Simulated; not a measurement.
Geometry relaxation of CH$_{5}$Al$_{2}$Li (part 1 of 2)

- system: CH$_{5}$Al$_{2}$Li
- method: RKS PBE-D4/def2-SVP

Figures and captions count atoms from 1; the log counts them from 0 in places.

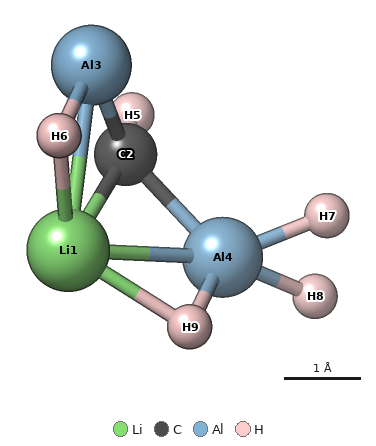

The starting structure (ball-and-stick view, seen at a tilt; atoms are numbered from 1 in the order of the input). Sticks mark near contacts.

## The input
```yaml
crystal:
  periodic: [false, false, false]
  atoms:
    - {symbol: Li, position_ang: [-1.282951, 0.948827, 0.196498]}
    - {symbol: C, position_ang: [0.084924, -0.377262, -0.750493]}
    - {symbol: Al, position_ang: [1.075559, 1.185634, -0.479028]}
    - {symbol: Al, position_ang: [-0.667616, -1.399341, 0.623020]}
    - {symbol: H, position_ang: [0.543260, -1.012862, -1.516497]}
    - {symbol: H, position_ang: [0.128121, 2.196240, 0.417633]}
    - {symbol: H, position_ang: [0.348247, -2.411092, 1.127778]}
    - {symbol: H, position_ang: [-0.723860, -2.934629, 0.999818]}
    - {symbol: H, position_ang: [-1.605844, -0.375661, 1.514458]}
basis:
  gaussian: {orbitals: def2-SVP}
hamiltonian: {xc: pbe, dispersion: d4}
relax: {f_tol: 0.03, max_steps: 250}
```

Run as:
```bash
dft run in.yaml --threads 2 --pin off --events-out ev --progress --plain --max-ram 4352MiB
```

## The program's output
```
Functional definition: PBE
  name "PBE"
  cite "Perdew, Burke & Ernzerhof, Phys. Rev. Lett. 77, 3865 (1996) doi:10.1103/PhysRevLett.77.3865"
  parent pbe
  parameter kappa = 0.804
  parameter beta = 0.06672455060314922
  exchange = pbe_x(kappa = kappa, mu = beta*pi^2/3)
  correlation = pbe_c(beta = beta)
970 factors; their error is unknown
mean field evaluation 1: about -14474.3738 eV, gradient 8.0e1 eV
mean field evaluation 2: about -14317.5609 eV, gradient 1.6e2 eV
mean field evaluation 4: about -14480.0661 eV, gradient 5.0e1 eV
mean field evaluation 8: about -14497.5732 eV, gradient 6.8e0 eV
mean field evaluation 16: about -14497.8466 eV, gradient 1.2e-1 eV
mean field -14497.84667760 eV, -532.7860384084 hartree, gradient 1.3e-5 eV, S^2 0.000000; 1 other end points of the search recorded, 0 dependent functions left out
the calculation of the forces begins
reference -14497.84673181 eV, -532.7860404004 hartree; 20, 20 occupied and 64, 64 virtual orbitals, 970 factors
relax step   1: F+E_penalty+E_count = -14498.02315108 eV  Δ(F+E_penalty+E_count) = +0.000e0 eV  max|allowed force component| = 1.833e0 eV/Å  Δτ_max = 0.0000 Å  (86 SCF iters, accepted)
these checks for a lower state are left out or cut short: starts, cluster_reference, orbital_swaps, neighbouring_geometries, increment
970 factors; their error is unknown
mean field evaluation 32: about -14498.3841 eV, gradient 7.9e-6 eV
mean field -14498.38407958 eV, -532.8057875669 hartree, gradient 7.9e-6 eV, S^2 0.000000; 1 other end points of the search recorded, 0 dependent functions left out
[... from here on the field's lines of each further geometry are left out, up to the last ...]
relax step   2: F+E_penalty+E_count = -14498.55981030 eV  Δ(F+E_penalty+E_count) = -5.367e-1 eV  max|allowed force component| = 7.634e-1 eV/Å  Δτ_max = 0.1947 Å  (73 SCF iters, accepted)
relax step   3: F+E_penalty+E_count = -14498.92869077 eV  Δ(F+E_penalty+E_count) = -3.689e-1 eV  max|allowed force component| = 1.258e0 eV/Å  Δτ_max = 0.1951 Å  (82 SCF iters, accepted)
relax step   4: F+E_penalty+E_count = -14499.31164105 eV  Δ(F+E_penalty+E_count) = -3.830e-1 eV  max|allowed force component| = 1.905e0 eV/Å  Δτ_max = 0.1952 Å  (49 SCF iters, accepted)
relax step   5: F+E_penalty+E_count = -14499.71022820 eV  Δ(F+E_penalty+E_count) = -3.986e-1 eV  max|allowed force component| = 1.763e0 eV/Å  Δτ_max = 0.1952 Å  (37 SCF iters, accepted)
relax step   6: F+E_penalty+E_count = -14500.02557801 eV  Δ(F+E_penalty+E_count) = -3.153e-1 eV  max|allowed force component| = 1.514e0 eV/Å  Δτ_max = 0.1997 Å  (36 SCF iters, accepted)
relax step   7: F+E_penalty+E_count = -14500.20034278 eV  Δ(F+E_penalty+E_count) = -1.748e-1 eV  max|allowed force component| = 4.414e-1 eV/Å  Δτ_max = 0.1983 Å  (30 SCF iters, accepted)
relax step   8: F+E_penalty+E_count = -14500.28695432 eV  Δ(F+E_penalty+E_count) = -8.661e-2 eV  max|allowed force component| = 3.232e-1 eV/Å  Δτ_max = 0.2000 Å  (30 SCF iters, accepted)
relax step   9: F+E_penalty+E_count = -14500.38134913 eV  Δ(F+E_penalty+E_count) = -9.439e-2 eV  max|allowed force component| = 2.717e-1 eV/Å  Δτ_max = 0.1948 Å  (29 SCF iters, accepted)
relax step  10: F+E_penalty+E_count = -14500.46655347 eV  Δ(F+E_penalty+E_count) = -8.520e-2 eV  max|allowed force component| = 2.072e-1 eV/Å  Δτ_max = 0.1951 Å  (29 SCF iters, accepted)
relax step  11: F+E_penalty+E_count = -14500.53030771 eV  Δ(F+E_penalty+E_count) = -6.375e-2 eV  max|allowed force component| = 2.457e-1 eV/Å  Δτ_max = 0.1950 Å  (29 SCF iters, accepted)
relax step  12: F+E_penalty+E_count = -14500.57836008 eV  Δ(F+E_penalty+E_count) = -4.805e-2 eV  max|allowed force component| = 1.559e-1 eV/Å  Δτ_max = 0.2000 Å  (28 SCF iters, accepted)
relax step  13: F+E_penalty+E_count = -14500.61604611 eV  Δ(F+E_penalty+E_count) = -3.769e-2 eV  max|allowed force component| = 2.295e-1 eV/Å  Δτ_max = 0.1964 Å  (28 SCF iters, accepted)
relax step  14: F+E_penalty+E_count = -14500.67512724 eV  Δ(F+E_penalty+E_count) = -5.908e-2 eV  max|allowed force component| = 2.563e-1 eV/Å  Δτ_max = 0.1941 Å  (28 SCF iters, accepted)
relax step  15: F+E_penalty+E_count = -14500.74917327 eV  Δ(F+E_penalty+E_count) = -7.405e-2 eV  max|allowed force component| = 2.344e-1 eV/Å  Δτ_max = 0.1950 Å  (28 SCF iters, accepted)
relax step  16: F+E_penalty+E_count = -14500.82963506 eV  Δ(F+E_penalty+E_count) = -8.046e-2 eV  max|allowed force component| = 2.492e-1 eV/Å  Δτ_max = 0.1950 Å  (28 SCF iters, accepted)
relax step  17: F+E_penalty+E_count = -14500.94649240 eV  Δ(F+E_penalty+E_count) = -1.169e-1 eV  max|allowed force component| = 2.975e-1 eV/Å  Δτ_max = 0.1952 Å  (28 SCF iters, accepted)
relax step  18: F+E_penalty+E_count = -14501.13610179 eV  Δ(F+E_penalty+E_count) = -1.896e-1 eV  max|allowed force component| = 4.408e-1 eV/Å  Δτ_max = 0.1954 Å  (28 SCF iters, accepted)
relax step  19: F+E_penalty+E_count = -14501.40233103 eV  Δ(F+E_penalty+E_count) = -2.662e-1 eV  max|allowed force component| = 5.869e-1 eV/Å  Δτ_max = 0.1951 Å  (28 SCF iters, accepted)
relax step  20: F+E_penalty+E_count = -14501.63413359 eV  Δ(F+E_penalty+E_count) = -2.318e-1 eV  max|allowed force component| = 4.035e-1 eV/Å  Δτ_max = 0.1947 Å  (28 SCF iters, accepted)
relax step  21: F+E_penalty+E_count = -14501.67848922 eV  Δ(F+E_penalty+E_count) = -4.436e-2 eV  max|allowed force component| = 3.694e-1 eV/Å  Δτ_max = 0.1921 Å  (27 SCF iters, accepted)
relax step  22: F+E_penalty+E_count = -14501.63422520 eV  Δ(F+E_penalty+E_count) = +4.426e-2 eV  max|allowed force component| = 3.799e-1 eV/Å  Δτ_max = 0.2000 Å  (27 SCF iters, rejected (line search))
relax step  23: F+E_penalty+E_count = -14501.67992560 eV  Δ(F+E_penalty+E_count) = -1.436e-3 eV  max|allowed force component| = 3.173e-1 eV/Å  Δτ_max = 0.1000 Å  (26 SCF iters, accepted)
relax step  24: F+E_penalty+E_count = -14501.69102827 eV  Δ(F+E_penalty+E_count) = -1.110e-2 eV  max|allowed force component| = 1.461e-1 eV/Å  Δτ_max = 0.0584 Å  (28 SCF iters, accepted)
relax step  25: F+E_penalty+E_count = -14501.69543494 eV  Δ(F+E_penalty+E_count) = -4.407e-3 eV  max|allowed force component| = 4.445e-2 eV/Å  Δτ_max = 0.0314 Å  (27 SCF iters, accepted)
relax step  26: F+E_penalty+E_count = -14501.69561449 eV  Δ(F+E_penalty+E_count) = -1.795e-4 eV  max|allowed force component| = 8.308e-2 eV/Å  Δτ_max = 0.0192 Å  (28 SCF iters, accepted)
relax step  27: F+E_penalty+E_count = -14501.69592233 eV  Δ(F+E_penalty+E_count) = -3.078e-4 eV  max|allowed force component| = 3.110e-2 eV/Å  Δτ_max = 0.0110 Å  (28 SCF iters, accepted)
the calculation of the forces begins
reference -14501.50183356 eV, -532.9203629122 hartree; 20, 20 occupied and 64, 64 virtual orbitals, 970 factors
relax step  28: F+E_penalty+E_count = -14501.69605622 eV  Δ(F+E_penalty+E_count) = -1.339e-4 eV  max|allowed force component| = 1.156e-2 eV/Å  Δτ_max = 0.0062 Å  (21 SCF iters, accepted)
970 factors; their error is unknown
mean field evaluation 256: about -14501.5018 eV, gradient 4.5e-5 eV
```

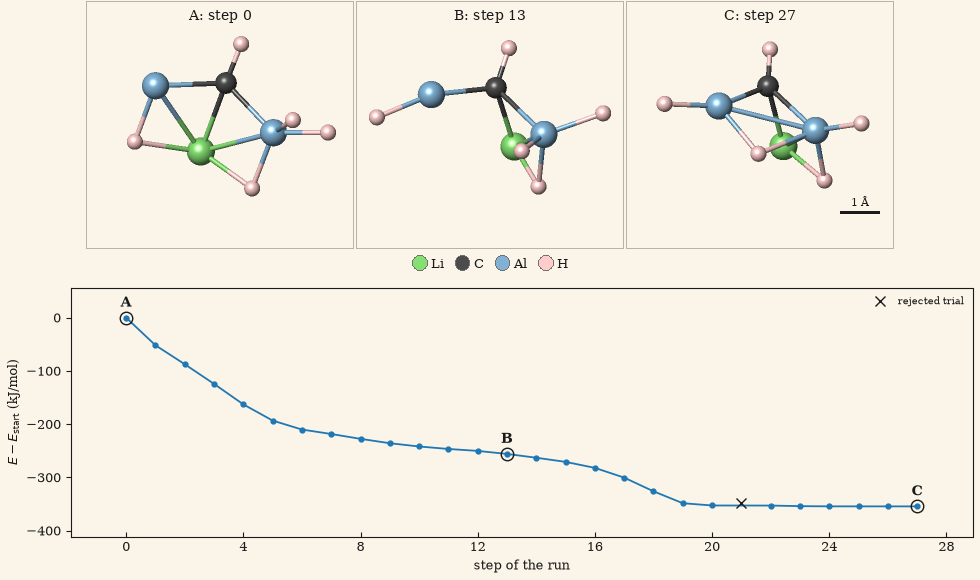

Frames of the relaxation (ball-and-stick view, seen at a tilt) above the curves, on which the letters mark them (the first geometry is step 0 here and step 1 in the log).

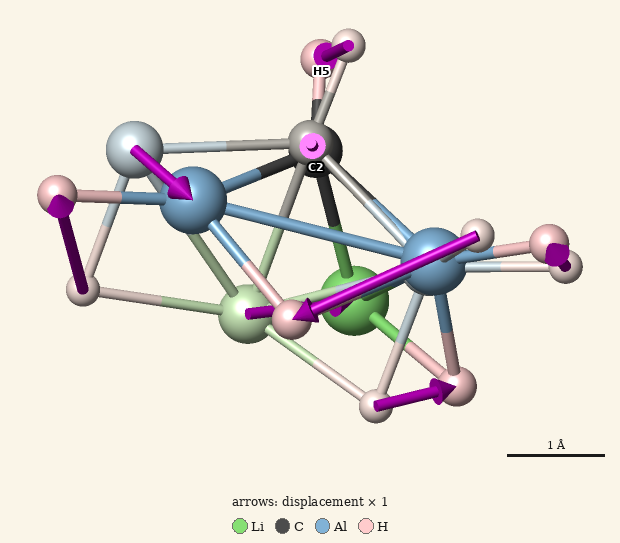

Start (faint) and end (solid) with the displacements as pink arrows, at true length (ball-and-stick view, seen at a tilt). The two geometries are laid on each other by the best rigid fit. H7 moves most after the best rigid fit: 2.16 Å. Largest moves by element: H 2.16 Å, Li 1.31 Å, Al 0.96 Å, C 0.38 Å. Distances before and after: Li1–H6 1.896 → 4.628 Å, Al3–H7 4.006 → 1.755 Å, Li1–Al3 2.465 → 3.208 Å, Al3–Al4 3.307 → 2.602 Å. New bonds form: Al3–H7 (4.01 → 1.75 Å). Bonds break: Li1–Al3 (2.46 → 3.21 Å). Among the angles that change: H7–Al4–H8 45.5° → 108.0°, Li1–Al4–H7 149.1° → 97.8°, Li1–C2–H5 160.3° → 109.5°. The energy falls by 354.4 kJ/mol in 27 geometry steps. Largest force component: 1.8 eV/Å at the start, 0.012 eV/Å at the end. The line search rejected the trial step at point 21 (counted from 0) and went back. (Atoms are counted from 1 in the order of the input.)

```
mean field -14501.50177011 eV, -532.9203605806 hartree, gradient 2.3e-5 eV, S^2 0.000000; 1 other end points of the search recorded, 0 dependent functions left out
the calculation of the forces begins
reference -14501.50183356 eV, -532.9203629122 hartree; 20, 20 occupied and 64, 64 virtual orbitals, 970 factors
Total energy: -14501.69611967 eV, -532.9275027951 hartree
Atom 0 at    -2.238485     0.114526    -0.103790 Å, force     0.001837     0.000178    -0.000419 eV/Å
Atom 1 at    -0.352010    -0.198111    -0.864485 Å, force     0.007101    -0.000368     0.011564 eV/Å
Atom 2 at     0.913940     0.608552     0.231532 Å, force    -0.007935    -0.003175    -0.004177 eV/Å
Atom 3 at    -0.520502    -1.535608     0.574371 Å, force     0.001987     0.004231    -0.007399 eV/Å
Atom 4 at    -0.392845    -0.183511    -1.969852 Å, force    -0.002124    -0.000065    -0.003364 eV/Å
Atom 5 at     2.074649     1.642532     0.589959 Å, force     0.001257     0.000857     0.000475 eV/Å
Atom 6 at     0.519729    -0.407179     1.606745 Å, force    -0.000327    -0.000582    -0.000152 eV/Å
Atom 7 at    -0.048069    -3.040259     0.856154 Å, force    -0.001050    -0.000378     0.001785 eV/Å
Atom 8 at    -2.056568    -1.181087     1.212554 Å, force    -0.000745    -0.000699     0.001688 eV/Å
Dipole moment:    -0.734032     0.504586    -0.173909 e Å
```

## Trajectory as extended XYZ (Å, eV, eV/Å), 28 frames, from step=1 to step=28
```
9
Properties=species:S:1:pos:R:3:forces:R:3 step=1 energy=-14498.02315
Li   -1.2830    0.9488    0.1965   -0.3651   0.0231   0.1100
C     0.0849   -0.3773   -0.7505   -0.4490  -0.0433  -0.7414
Al    1.0756    1.1856   -0.4790    1.2484   0.3482   0.2266
Al   -0.6676   -1.3993    0.6230   -1.4251   1.8327  -0.3232
H     0.5433   -1.0129   -1.5165   -0.0141  -0.1998  -0.6013
H     0.1281    2.1962    0.4176   -0.4157   0.2518  -0.0301
H     0.3482   -2.4111    1.1278    1.7226  -1.2214   1.4751
H    -0.7239   -2.9346    0.9998   -0.3956  -0.9485  -0.3498
H    -1.6058   -0.3757    1.5145    0.0937  -0.0427   0.2341
9
Properties=species:S:1:pos:R:3:forces:R:3 step=2 energy=-14498.55981
Li   -1.3120    0.9497    0.1984   -0.1682   0.1302   0.0109
C     0.0724   -0.3570   -0.7911    0.0613   0.0934  -0.6427
Al    1.1564    1.1601   -0.4256    0.1937   0.1523   0.2419
Al   -0.6531   -1.3792    0.6278   -0.1338  -0.0409   0.3248
H     0.4912   -0.9893   -1.5984   -0.1567  -0.0413  -0.2086
H     0.0933    2.2056    0.3707   -0.0208   0.0913  -0.0685
H     0.4065   -2.4069    1.3135    0.6780  -0.0956   0.7634
H    -0.7690   -2.9868    0.8850   -0.5122  -0.2872  -0.4325
H    -1.5858   -0.3765    1.5528    0.0587  -0.0023   0.0113
9
Properties=species:S:1:pos:R:3:forces:R:3 step=3 energy=-14498.92869
Li   -1.3295    0.9542    0.1978   -0.1519   0.0272   0.0344
C     0.0657   -0.3557   -0.8210    0.3862   0.3995  -0.4752
Al    1.1695    1.1544   -0.3972   -0.3512  -0.1293   0.1543
Al   -0.6023   -1.3936    0.6544    0.5002  -1.2577   0.7846
H     0.4534   -0.9869   -1.6509   -0.1987   0.0293  -0.0523
H     0.0882    2.2276    0.3606    0.1737   0.0038  -0.1148
H     0.5120   -2.3633    1.4718    0.2800   0.5705   0.3446
H    -0.8933   -3.0323    0.7696   -0.6473   0.2262  -0.5841
H    -1.5637   -0.3845    1.5481    0.0090   0.1306  -0.0915
9
Properties=species:S:1:pos:R:3:forces:R:3 step=4 energy=-14499.31164
Li   -1.3392    0.9480    0.2031   -0.1945  -0.1092   0.0797
C     0.0651   -0.3657   -0.8290    0.5704   0.6111  -0.3572
Al    1.1540    1.1492   -0.3804   -0.5300  -0.3177   0.0776
Al   -0.5430   -1.4291    0.6920    0.5806  -1.9047   0.9390
H     0.4260   -0.9909   -1.6757   -0.2040   0.0278  -0.0307
H     0.0945    2.2452    0.3558    0.2370  -0.0113  -0.1308
H     0.6315   -2.2840    1.5893   -0.0351   0.7725   0.0623
H    -1.0467   -3.0585    0.6516   -0.4199   0.7126  -0.5440
H    -1.5424   -0.3944    1.5265   -0.0045   0.2189  -0.0959
9
Properties=species:S:1:pos:R:3:forces:R:3 step=5 energy=-14499.71023
Li   -1.3527    0.9175    0.2190   -0.2239  -0.2136   0.0996
C     0.0737   -0.3818   -0.8183    0.5605   0.5488  -0.2644
Al    1.1217    1.1321   -0.3660   -0.4333  -0.3313   0.0314
Al   -0.4800   -1.4932    0.7416    0.3266  -1.7633   0.6760
H     0.3916   -0.9878   -1.6931   -0.1915  -0.0278  -0.0500
H     0.1133    2.2598    0.3419    0.2160   0.0277  -0.0859
H     0.7275   -2.1761    1.6925   -0.1950   0.6315  -0.0510
H    -1.1881   -3.0501    0.5173   -0.0502   0.9559  -0.3276
H    -1.5072   -0.4005    1.4984   -0.0091   0.1719  -0.0280
9
Properties=species:S:1:pos:R:3:forces:R:3 step=6 energy=-14500.02558
Li   -1.4259    0.7987    0.2259   -0.2951  -0.1654  -0.0280
C     0.0732   -0.4008   -0.8281    0.1499   0.1508  -0.2757
Al    1.0721    1.0443   -0.2868    0.0228   0.3854  -0.1228
Al   -0.4149   -1.5374    0.7795    0.0420  -1.5138   0.3493
H     0.2804   -0.9831   -1.7563   -0.1026   0.0715   0.2219
H     0.2659    2.3708    0.3125    0.2405  -0.3082   0.0202
H     0.7600   -2.0339    1.8288   -0.1739   0.4182  -0.1009
H    -1.2036   -2.9849    0.3675    0.1199   0.7810  -0.0629
H    -1.5073   -0.4538    1.4901   -0.0035   0.1806  -0.0011
9
Properties=species:S:1:pos:R:3:forces:R:3 step=7 energy=-14500.20034
Li   -1.4978    0.6909    0.1894   -0.1219  -0.1778  -0.0585
C     0.0839   -0.4127   -0.8331    0.0243  -0.1218  -0.2024
Al    1.0648    1.0515   -0.3465   -0.1237   0.3664   0.1621
Al   -0.3770   -1.6073    0.8082    0.0194  -0.3476   0.0686
H     0.2137   -0.9997   -1.7721   -0.0650   0.1009   0.2089
H     0.3498    2.3441    0.4178    0.3118  -0.2886  -0.1529
H     0.7884   -1.8719    1.9396   -0.2442   0.0433  -0.2432
H    -1.2627   -2.9099    0.2543    0.2891   0.4414   0.1459
H    -1.4633   -0.4652    1.4757   -0.0897  -0.0159   0.0713
9
Properties=species:S:1:pos:R:3:forces:R:3 step=8 energy=-14500.28695
Li   -1.6096    0.5848    0.0619   -0.1140  -0.3232   0.0990
C     0.0551   -0.4080   -0.8379    0.1183   0.1613   0.0052
Al    1.0292    1.0645   -0.3437   -0.1793   0.0526   0.0906
Al   -0.3647   -1.5907    0.8317    0.0467  -0.1642   0.0163
H     0.1914   -1.0091   -1.7606   -0.0235   0.0613   0.0635
H     0.4968    2.3768    0.4803    0.2608  -0.1623  -0.1300
H     0.8050   -1.8625    1.9418   -0.1695   0.0321  -0.1783
H    -1.2366   -2.8594    0.2419    0.1676   0.2306   0.1164
H    -1.4667   -0.4765    1.5177   -0.1071   0.1118  -0.0828
```

Time and hardware: the run behind this (9 atoms in its input) needed 49 s (wall time) on 2 threads of Arm Neoverse V2. The host was shared, and the program was a development build.
